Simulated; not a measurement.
# C6H10: one molecule under many settings

How do the results and run time of C6H10 respond when the settings are drawn wide?

The runs use an electronic-structure code, Gaussian basis; the settings change from run to run.

**1. The relaxed structure**

The geometry comes from an earlier relaxation with PBE0-D4 in a triple-zeta def2 set; it is a stationary point, not always the lowest conformer.

SMILES `C1CC1C1CC1`, 16 atoms, charge 0, spin multiplicity 1.

Atoms are counted from 1 here; the program's logs count them from 0.

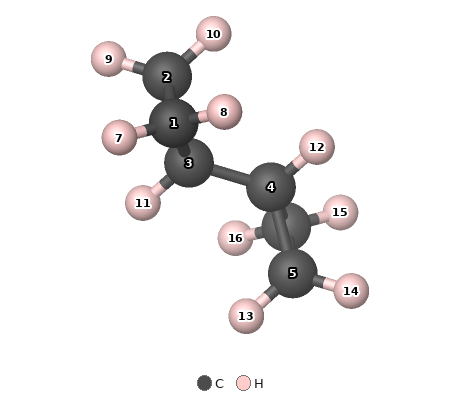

The geometry (carbon dark grey, hydrogen pink); atoms are numbered from 1 in the order of the file.

Geometry (Å):

```xyz
16
charge 0, multiplicity 1
C     1.0396   -1.3408   -1.0174
C     1.5607   -1.1560    0.3773
C     0.1689   -0.7230    0.0330
C    -0.1687    0.7231   -0.0325
C    -1.5603    1.1560   -0.3777
C    -1.0401    1.3407    1.0174
H     0.8140   -2.3457   -1.3521
H     1.4255   -0.6878   -1.7914
H     1.6917   -2.0343    0.9970
H     2.2975   -0.3785    0.5423
H    -0.6325   -1.3494    0.4154
H     0.6329    1.3496   -0.4143
H    -2.2969    0.3785   -0.5433
H    -1.6909    2.0345   -0.9973
H    -0.8148    2.3455    1.3525
H    -1.4265    0.6875    1.7911
```

**2. r2SCAN/cc-pVDZ**

Set apart from the defaults: coordinates scaled by 0.92.

Contents of in.yaml:

```yaml
crystal:
  periodic: [false, false, false]
  atoms:
    - {symbol: C, position_ang: [0.956391, -1.233522, -0.935988]}
    - {symbol: C, position_ang: [1.435809, -1.063484, 0.347130]}
    - {symbol: C, position_ang: [0.155366, -0.665149, 0.030375]}
    - {symbol: C, position_ang: [-0.155174, 0.665234, -0.029891]}
    - {symbol: C, position_ang: [-1.435432, 1.063525, -0.347462]}
    - {symbol: C, position_ang: [-0.956892, 1.233427, 0.936001]}
    - {symbol: H, position_ang: [0.748850, -2.158000, -1.243978]}
    - {symbol: H, position_ang: [1.311437, -0.632755, -1.648120]}
    - {symbol: H, position_ang: [1.556371, -1.871587, 0.917239]}
    - {symbol: H, position_ang: [2.113658, -0.348227, 0.498920]}
    - {symbol: H, position_ang: [-0.581903, -1.241466, 0.382212]}
    - {symbol: H, position_ang: [0.582302, 1.241637, -0.381152]}
    - {symbol: H, position_ang: [-2.113127, 0.348243, -0.499816]}
    - {symbol: H, position_ang: [-1.555649, 1.871702, -0.917541]}
    - {symbol: H, position_ang: [-0.749638, 2.157880, 1.244260]}
    - {symbol: H, position_ang: [-1.312377, 0.632539, 1.647812]}
basis:
  gaussian: {orbitals: cc-pVDZ}
hamiltonian: {xc: {name: r2SCAN}}
```

Launch:

```
dft run in.yaml --threads 2 --pin off --events-out ev --progress --plain --max-ram 32768MiB --backend cpu
```

What it wrote:

```text
Functional definition: r2SCAN
  name "r2SCAN"
  cite "Furness, Kaplan, Ning, Perdew & Sun, J. Phys. Chem. Lett. 11, 8208 (2020) doi:10.1021/acs.jpclett.0c02405"
  cite "Furness, Kaplan, Ning, Perdew & Sun, J. Phys. Chem. Lett. 11, 9248 (2020) doi:10.1021/acs.jpclett.0c03077"
  parent r2scan
  parameter k0 = 0.174
  parameter k1 = 0.065
  parameter a1 = 4.9479
  exchange = r2scan_x(k0 = k0, k1 = k1, a1 = a1)
  correlation = r2scan_c
1660 factors; their error is unknown
mean field evaluation 1: about -6359.4776 eV, gradient 8.1e1 eV
mean field evaluation 2: about -6348.5156 eV, gradient 1.1e2 eV
mean field evaluation 4: about -6375.8310 eV, gradient 5.5e0 eV
mean field evaluation 8: about -6375.8519 eV, gradient 2.1e-2 eV
mean field -6375.85189381 eV, -234.3082353900 hartree, gradient 3.6e-5 eV, S^2 0.000000; 0 other end points of the search recorded, 0 dependent functions left out
reference -6375.85190448 eV, -234.3082357819 hartree; 23, 23 occupied and 111, 111 virtual orbitals, 1660 factors
Total energy: -6375.85190448 eV, -234.3082357819 hartree
```

Wall time 3.7 s (2 threads of AMD EPYC 7R13, shared host).

**3. r2SCAN50/def2-TZVP**

This run has D3(BJ) dispersion.

Contents of in.yaml:

```yaml
crystal:
  periodic: [false, false, false]
  atoms:
    - {symbol: C, position_ang: [1.039556, -1.340785, -1.017379]}
    - {symbol: C, position_ang: [1.560662, -1.155961, 0.377315]}
    - {symbol: C, position_ang: [0.168876, -0.722988, 0.033016]}
    - {symbol: C, position_ang: [-0.168668, 0.723081, -0.032490]}
    - {symbol: C, position_ang: [-1.560253, 1.156006, -0.377676]}
    - {symbol: C, position_ang: [-1.040100, 1.340682, 1.017392]}
    - {symbol: H, position_ang: [0.813967, -2.345653, -1.352150]}
    - {symbol: H, position_ang: [1.425475, -0.687777, -1.791435]}
    - {symbol: H, position_ang: [1.691708, -2.034334, 0.996999]}
    - {symbol: H, position_ang: [2.297455, -0.378508, 0.542305]}
    - {symbol: H, position_ang: [-0.632503, -1.349419, 0.415448]}
    - {symbol: H, position_ang: [0.632937, 1.349606, -0.414296]}
    - {symbol: H, position_ang: [-2.296877, 0.378525, -0.543279]}
    - {symbol: H, position_ang: [-1.690923, 2.034458, -0.997328]}
    - {symbol: H, position_ang: [-0.814824, 2.345522, 1.352456]}
    - {symbol: H, position_ang: [-1.426497, 0.687543, 1.791100]}
basis:
  gaussian: {orbitals: def2-TZVP}
hamiltonian: {xc: {name: r2SCAN50}, dispersion: d3bj}
```

The command is unchanged.

What it wrote:

```text
Warning: the engine holds no damping parameters fitted to this dispersion correction and functional, so the run takes those fitted to r2scan50 beside the three-body term, which d3bj leaves out (hamiltonian.dispersion, under Limitations)
Functional definition: r2SCAN50
  name "r2SCAN50"
  cite "Bursch, Neugebauer, Ehlert & Grimme, J. Chem. Phys. 156, 134105 (2022) doi:10.1063/5.0086040"
  cite "Furness, Kaplan, Ning, Perdew & Sun, J. Phys. Chem. Lett. 11, 8208 (2020) doi:10.1021/acs.jpclett.0c02405"
  cite "Furness, Kaplan, Ning, Perdew & Sun, J. Phys. Chem. Lett. 11, 9248 (2020) doi:10.1021/acs.jpclett.0c03077"
  parent r2scan
  parameter a = 0.5
  parameter k0 = 0.174
  parameter k1 = 0.065
  parameter a1 = 4.9479
  exchange = (1 - a)*r2scan_x(k0 = k0, k1 = k1, a1 = a1) + a*exact_x
  correlation = r2scan_c
1766 factors; their error is unknown
mean field evaluation 1: about -6373.0786 eV, gradient 5.8e1 eV
mean field evaluation 2: about -6375.2168 eV, gradient 5.0e1 eV
mean field evaluation 4: about -6381.0633 eV, gradient 2.4e0 eV
mean field evaluation 8: about -6381.0870 eV, gradient 2.4e-2 eV
mean field evaluation 16: about -6381.0863 eV, gradient 8.8e-5 eV
mean field -6381.08625139 eV, -234.5005944829 hartree, gradient 8.8e-5 eV, S^2 0.000000; 0 other end points of the search recorded, 0 dependent functions left out
reference -6381.08625943 eV, -234.5005947784 hartree; 23, 23 occupied and 223, 223 virtual orbitals, 1766 factors
Total energy: -6381.20219450 eV, -234.5048553138 hartree
```

Wall time 8 s (2 threads of AMD EPYC 7R13, shared host); peak memory 0.53 GiB.

**4. PBE0-DH/def2-SVP**

Options: density fitting with cc-pVTZ-jkfit, the search for lower states set to off.

Edit in.yaml of step 3 so:

```diff
@@ -20,3 +20,5 @@
 basis:
-  gaussian: {orbitals: def2-TZVP}
-hamiltonian: {xc: {name: r2SCAN50}, dispersion: d3bj}
+  gaussian: {orbitals: def2-SVP, fitting: {mean_field: cc-pVTZ-jkfit}}
+hamiltonian: {xc: {name: PBE0-DH}}
+scf: {lower_state_search: off}
+output: {forces: true}
```

Same command.

What it wrote:

```text
Functional definition: PBE0-DH
  name "PBE0-DH"
  cite "Brémond & Adamo, J. Chem. Phys. 135, 024106 (2011) doi:10.1063/1.3604569"
  cite "Perdew, Burke & Ernzerhof, Phys. Rev. Lett. 77, 3865 (1996) doi:10.1103/PhysRevLett.77.3865"
  parameter a = 1/2
  parameter c = 1/8
  exchange = (1 - a)*pbe_x + a*exact_x
  correlation = (1 - c)*pbe_c + c*(mp2_os + mp2_ss)
these checks for a lower state are left out or cut short: starts, cluster_reference, orbital_swaps, neighbouring_geometries, increment
774 factors; integrals over basis functions are off by at most 1.2e-1 eV
mean field evaluation 1: about -6362.4552 eV, gradient 4.5e1 eV
mean field evaluation 2: about -6362.4583 eV, gradient 4.5e1 eV
mean field evaluation 4: about -6367.7105 eV, gradient 2.6e0 eV
mean field evaluation 8: about -6367.7272 eV, gradient 1.2e-2 eV
mean field -6367.72723327 eV, -234.0096596223 hartree, gradient 8.5e-6 eV, S^2 0.000000; 0 other end points of the search recorded, 0 dependent functions left out
6 core orbitals not correlated: weight in the atoms' cores, before any rotation towards them, 1.000 or more for the frozen orbitals, at most 0.000 for the correlated occupied ones
reference -6367.72725432 eV, -234.0096603955 hartree; 17, 17 occupied and 111, 111 virtual orbitals, 774 factors
second order -27.81142171 eV of doubles, -0.00000000 eV of singles
the calculation of the forces begins
mean field evaluation 16: about -6367.7272 eV, gradient 8.5e-6 eV
Total energy: -6371.20368203 eV, -234.1374167576 hartree
Atom 0 at     1.039556    -1.340785    -1.017379 Å, force    -0.013245     0.099968     0.342668 eV/Å
Atom 1 at     1.560662    -1.155961     0.377315 Å, force    -0.239780     0.019548    -0.263796 eV/Å
Atom 2 at     0.168876    -0.722988     0.033016 Å, force     0.276578    -0.008645    -0.102002 eV/Å
Atom 3 at    -0.168668     0.723081    -0.032490 Å, force    -0.276653     0.008573     0.101754 eV/Å
Atom 4 at    -1.560253     1.156006    -0.377676 Å, force     0.239661    -0.019490     0.264050 eV/Å
Atom 5 at    -1.040100     1.340682     1.017392 Å, force     0.013537    -0.099902    -0.342529 eV/Å
Atom 6 at     0.813967    -2.345653    -1.352150 Å, force    -0.054369    -0.213341    -0.076657 eV/Å
Atom 7 at     1.425475    -0.687777    -1.791435 Å, force     0.079021     0.131704    -0.167511 eV/Å
Atom 8 at     1.691708    -2.034334     0.996999 Å, force     0.026496    -0.184724     0.139757 eV/Å
Atom 9 at     2.297455    -0.378508     0.542305 Å, force     0.156783     0.159305     0.040872 eV/Å
Atom 10 at    -0.632503    -1.349419     0.415448 Å, force    -0.159144    -0.109378     0.073893 eV/Å
Atom 11 at     0.632937     1.349606    -0.414296 Å, force     0.159101     0.109350    -0.073925 eV/Å
Atom 12 at    -2.296877     0.378525    -0.543279 Å, force    -0.156773    -0.159338    -0.040979 eV/Å
Atom 13 at    -1.690923     2.034458    -0.997328 Å, force    -0.026452     0.184726    -0.139746 eV/Å
Atom 14 at    -0.814824     2.345522     1.352456 Å, force     0.054355     0.213345     0.076709 eV/Å
Atom 15 at    -1.426497     0.687543     1.791100 Å, force    -0.079116    -0.131702     0.167442 eV/Å
Dipole moment:     0.000003     0.000003     0.000010 e Å
Checks for a lower state left out: starts, cluster_reference, orbital_swaps, neighbouring_geometries, increment
```

It took 7.5 s on 2 threads of AMD EPYC 7R13, shared host; peak memory 0.29 GiB.

Largest force 0.357 eV/Å, dipole 0.00 D.

**5. wPBEh/def2-TZVP**

Set apart from the defaults: the search for lower states set to off.

Edit in.yaml of step 4 so:

```diff
@@ -20,4 +20,4 @@
 basis:
-  gaussian: {orbitals: def2-SVP, fitting: {mean_field: cc-pVTZ-jkfit}}
-hamiltonian: {xc: {name: PBE0-DH}}
+  gaussian: {orbitals: def2-TZVP}
+hamiltonian: {xc: {name: wPBEh}}
 scf: {lower_state_search: off}
```

Launched as before.

What it wrote:

```text
Functional definition: wPBEh
  name "wPBEh"
  cite "Heyd, Scuseria & Ernzerhof, J. Chem. Phys. 118, 8207 (2003) doi:10.1063/1.1564060"
  cite "Krukau, Vydrov, Izmaylov & Scuseria, J. Chem. Phys. 125, 224106 (2006) doi:10.1063/1.2404663"
  cite "Heyd & Scuseria, J. Chem. Phys. 120, 7274 (2004) doi:10.1063/1.1668634"
  cite "Ernzerhof & Perdew, J. Chem. Phys. 109, 3313 (1998) doi:10.1063/1.476928"
  cite "Perdew, Burke & Ernzerhof, Phys. Rev. Lett. 77, 3865 (1996) doi:10.1103/PhysRevLett.77.3865"
  parent pbe
  parameter a = 0.25
  parameter omega = 0.11/bohr
  exchange = wpbe_x - a*pbe_x_sr(omega) + a*exact_x_sr(omega)
  correlation = pbe_c
these checks for a lower state are left out or cut short: stability, starts, cluster_reference, orbital_swaps, neighbouring_geometries, increment
1520 factors; their error is unknown
119 factors; integrals over basis functions are off by at most 2.6e-7 eV
mean field evaluation 1: about -6364.3311 eV, gradient 7.7e1 eV
mean field evaluation 2: about -6351.4930 eV, gradient 1.0e2 eV
mean field evaluation 4: about -6378.5848 eV, gradient 6.8e0 eV
mean field evaluation 8: about -6378.6701 eV, gradient 6.3e-2 eV
mean field evaluation 16: about -6378.6701 eV, gradient 2.9e-4 eV
mean field -6378.67005580 eV, -234.4118009328 hartree, gradient 6.5e-6 eV, S^2 0.000000; 0 other end points of the search recorded, 0 dependent functions left out
the calculation of the forces begins
reference -6378.67010188 eV, -234.4118026262 hartree; 23, 23 occupied and 223, 223 virtual orbitals, 1520 factors
Total energy: -6378.67010188 eV, -234.4118026262 hartree
Atom 0 at     1.039556    -1.340785    -1.017379 Å, force     0.007312    -0.008953    -0.002177 eV/Å
Atom 1 at     1.560662    -1.155961     0.377315 Å, force     0.007816    -0.008840    -0.000952 eV/Å
Atom 2 at     0.168876    -0.722988     0.033016 Å, force     0.006631    -0.010590    -0.000904 eV/Å
Atom 3 at    -0.168668     0.723081    -0.032490 Å, force    -0.006644     0.010544     0.000819 eV/Å
Atom 4 at    -1.560253     1.156006    -0.377676 Å, force    -0.007775     0.008914     0.001041 eV/Å
Atom 5 at    -1.040100     1.340682     1.017392 Å, force    -0.007250     0.008971     0.002301 eV/Å
Atom 6 at     0.813967    -2.345653    -1.352150 Å, force     0.004680     0.007376    -0.000451 eV/Å
Atom 7 at     1.425475    -0.687777    -1.791435 Å, force    -0.001027    -0.008755     0.003764 eV/Å
Atom 8 at     1.691708    -2.034334     0.996999 Å, force     0.003194     0.006785    -0.004437 eV/Å
Atom 9 at     2.297455    -0.378508     0.542305 Å, force    -0.002532    -0.009259    -0.000015 eV/Å
Atom 10 at    -0.632503    -1.349419     0.415448 Å, force     0.003938     0.005550    -0.002261 eV/Å
Atom 11 at     0.632937     1.349606    -0.414296 Å, force    -0.004022    -0.005593     0.002120 eV/Å
Atom 12 at    -2.296877     0.378525    -0.543279 Å, force     0.002506     0.009241     0.000037 eV/Å
Atom 13 at    -1.690923     2.034458    -0.997328 Å, force    -0.003235    -0.006802     0.004437 eV/Å
Atom 14 at    -0.814824     2.345522     1.352456 Å, force    -0.004626    -0.007364     0.000434 eV/Å
Atom 15 at    -1.426497     0.687543     1.791100 Å, force     0.001036     0.008775    -0.003759 eV/Å
Dipole moment:     0.000004     0.000004     0.000013 e Å
Checks for a lower state left out: stability, starts, cluster_reference, orbital_swaps, neighbouring_geometries, increment
```

Run time: 8.5 s. Hardware: 2 threads of AMD EPYC 7R13, shared host; peak memory 0.77 GiB.

Largest force 0.013 eV/Å, dipole 0.00 D.

**6. RPBE/6-31G**

Set apart from the defaults: multiplicity 3, D3(BJ) dispersion.

Edit in.yaml of step 5 so:

```diff
@@ -20,5 +20,5 @@
 basis:
-  gaussian: {orbitals: def2-TZVP}
-hamiltonian: {xc: {name: wPBEh}}
-scf: {lower_state_search: off}
+  gaussian: {orbitals: 6-31G}
+magnetization: {spin_polarized: true, initial_magnetization: 2}
+hamiltonian: {xc: {name: RPBE}, dispersion: d3bj}
 output: {forces: true}
```

The command is unchanged.

What it wrote:

```text
Functional definition: RPBE
  name "RPBE"
  cite "Hammer, Hansen & Nørskov, Phys. Rev. B 59, 7413 (1999) doi:10.1103/PhysRevB.59.7413"
  cite "Perdew, Burke & Ernzerhof, Phys. Rev. Lett. 77, 3865 (1996) doi:10.1103/PhysRevLett.77.3865"
  parameter kappa = 0.804
  parameter beta = 0.06672455060314922
  exchange = rpbe_x(kappa = kappa, mu = beta*pi^2/3)
  correlation = pbe_c(beta = beta)
1082 factors; integrals over basis functions are off by at most 1.9e-4 eV
mean field evaluation 1: about -6363.7430 eV, gradient 4.4e1 eV
mean field evaluation 2: about -6352.2953 eV, gradient 6.4e1 eV
mean field evaluation 4: about -6374.7344 eV, gradient 3.9e0 eV
mean field evaluation 8: about -6374.7900 eV, gradient 9.1e-2 eV
mean field evaluation 16: about -6374.7901 eV, gradient 1.2e-4 eV
mean field evaluation 32: about -6372.5290 eV, gradient 3.5e0 eV
mean field evaluation 64: about -6374.1485 eV, gradient 1.1e0 eV
mean field -6374.79007959 eV, -234.2692144369 hartree, gradient 2.3e-5 eV, S^2 2.000743; 8 other end points of the search recorded, 0 dependent functions left out
the calculation of the forces begins
reference -6374.79011624 eV, -234.2692157840 hartree; 24, 22 occupied and 50, 52 virtual orbitals, 1082 factors
Total energy: -6376.34281765 eV, -234.3262765083 hartree
Atom 0 at     1.039556    -1.340785    -1.017379 Å, force     1.991207    -0.613411     1.038898 eV/Å
Atom 1 at     1.560662    -1.155961     0.377315 Å, force     0.890928    -1.002826    -1.902254 eV/Å
Atom 2 at     0.168876    -0.722988     0.033016 Å, force    -1.861313     2.554225     0.358221 eV/Å
Atom 3 at    -0.168668     0.723081    -0.032490 Å, force     1.862796    -2.553696    -0.354735 eV/Å
Atom 4 at    -1.560253     1.156006    -0.377676 Å, force    -0.894061     1.002842     1.901552 eV/Å
Atom 5 at    -1.040100     1.340682     1.017392 Å, force    -1.989198     0.613209    -1.041335 eV/Å
Atom 6 at     0.813967    -2.345653    -1.352150 Å, force    -0.569391    -0.721047    -0.201660 eV/Å
Atom 7 at     1.425475    -0.687777    -1.791435 Å, force     0.275898     1.029052    -0.775891 eV/Å
Atom 8 at     1.691708    -2.034334     0.996999 Å, force    -0.240146    -0.604262     0.679130 eV/Å
Atom 9 at     2.297455    -0.378508     0.542305 Å, force     0.622219     1.152707     0.151375 eV/Å
Atom 10 at    -0.632503    -1.349419     0.415448 Å, force    -1.600167    -0.742525     0.695843 eV/Å
Atom 11 at     0.632937     1.349606    -0.414296 Å, force     1.600242     0.742536    -0.695218 eV/Å
Atom 12 at    -2.296877     0.378525    -0.543279 Å, force    -0.622243    -1.152003    -0.151820 eV/Å
Atom 13 at    -1.690923     2.034458    -0.997328 Å, force     0.240591     0.604242    -0.679493 eV/Å
Atom 14 at    -0.814824     2.345522     1.352456 Å, force     0.568747     0.720929     0.201683 eV/Å
Atom 15 at    -1.426497     0.687543     1.791100 Å, force    -0.276109    -1.029971     0.775705 eV/Å
Dipole moment:    -0.000041     0.000015    -0.000161 e Å
```

Run time: 8 s. Hardware: 2 threads of AMD EPYC 7R13, shared host.

Largest force 3.181 eV/Å, dipole 0.00 D, ⟨S²⟩ 2.001.

**7. PBE0/ANO-RCC-VTZP**

This run has D4 dispersion.

Edit in.yaml of step 6 so:

```diff
@@ -20,5 +20,4 @@
 basis:
-  gaussian: {orbitals: 6-31G}
-magnetization: {spin_polarized: true, initial_magnetization: 2}
-hamiltonian: {xc: {name: RPBE}, dispersion: d3bj}
+  gaussian: {orbitals: ANO-RCC-VTZP}
+hamiltonian: {xc: {name: PBE0}, dispersion: d4}
 output: {forces: true}
```

Launch:

```
dft run in.yaml --threads 2 --pin off --events-out ev --progress --plain --max-ram 32768MiB --backend cuda --devices 0, --max-vram 18GiB
```

What it wrote:

```text
Functional definition: PBE0
  name "PBE0"
  cite "Adamo & Barone, J. Chem. Phys. 110, 6158 (1999) doi:10.1063/1.478522"
  cite "Perdew, Burke & Ernzerhof, Phys. Rev. Lett. 77, 3865 (1996) doi:10.1103/PhysRevLett.77.3865"
  parent pbe
  parameter a = 0.25
  parameter kappa = 0.804
  parameter beta = 0.06672455060314922
  exchange = (1 - a)*pbe_x(kappa = kappa, mu = beta*pi^2/3) + a*exact_x
  correlation = pbe_c(beta = beta)
1920 factors; their error is unknown
mean field evaluation 1: about -6368.9520 eV, gradient 7.0e1 eV
mean field evaluation 2: about -6362.3517 eV, gradient 8.7e1 eV
mean field evaluation 4: about -6380.8829 eV, gradient 4.9e0 eV
mean field evaluation 8: about -6380.8983 eV, gradient 3.7e-2 eV
mean field evaluation 16: about -6380.8983 eV, gradient 8.4e-6 eV
mean field -6380.89834848 eV, -234.4936891786 hartree, gradient 8.4e-6 eV, S^2 0.000000; 0 other end points of the search recorded, 0 dependent functions left out
the calculation of the forces begins
reference -6380.89839788 eV, -234.4936909937 hartree; 23, 23 occupied and 297, 297 virtual orbitals, 1920 factors
Total energy: -6381.16041776 eV, -234.5033200467 hartree
Relativity: scalar
Atom 0 at     1.039556    -1.340785    -1.017379 Å, force     0.002927    -0.010103    -0.044720 eV/Å
Atom 1 at     1.560662    -1.155961     0.377315 Å, force     0.032059     0.000162     0.033123 eV/Å
Atom 2 at     0.168876    -0.722988     0.033016 Å, force    -0.046646    -0.022585     0.020584 eV/Å
Atom 3 at    -0.168668     0.723081    -0.032490 Å, force     0.046643     0.022544    -0.020644 eV/Å
Atom 4 at    -1.560253     1.156006    -0.377676 Å, force    -0.031997    -0.000088    -0.033058 eV/Å
Atom 5 at    -1.040100     1.340682     1.017392 Å, force    -0.002898     0.010116     0.044841 eV/Å
Atom 6 at     0.813967    -2.345653    -1.352150 Å, force     0.007428     0.034084     0.011660 eV/Å
Atom 7 at     1.425475    -0.687777    -1.791435 Å, force    -0.012006    -0.019739     0.025879 eV/Å
Atom 8 at     1.691708    -2.034334     0.996999 Å, force    -0.004827     0.029673    -0.021151 eV/Å
Atom 9 at     2.297455    -0.378508     0.542305 Å, force    -0.024200    -0.024034    -0.006516 eV/Å
Atom 10 at    -0.632503    -1.349419     0.415448 Å, force     0.027333     0.023351    -0.013362 eV/Å
Atom 11 at     0.632937     1.349606    -0.414296 Å, force    -0.027425    -0.023398     0.013201 eV/Å
Atom 12 at    -2.296877     0.378525    -0.543279 Å, force     0.024172     0.024017     0.006555 eV/Å
Atom 13 at    -1.690923     2.034458    -0.997328 Å, force     0.004776    -0.029692     0.021153 eV/Å
Atom 14 at    -0.814824     2.345522     1.352456 Å, force    -0.007366    -0.034070    -0.011682 eV/Å
Atom 15 at    -1.426497     0.687543     1.791100 Å, force     0.012027     0.019763    -0.025863 eV/Å
Dipole moment:     0.000004     0.000003     0.000013 e Å
```

It took 11 s on 1 × H100 (card shared with other runs) with 2 threads of AMD EPYC 7R13, shared host; peak host memory 1.2 GiB.

Largest force 0.056 eV/Å, dipole 0.00 D.

[end of part 1 of 2]
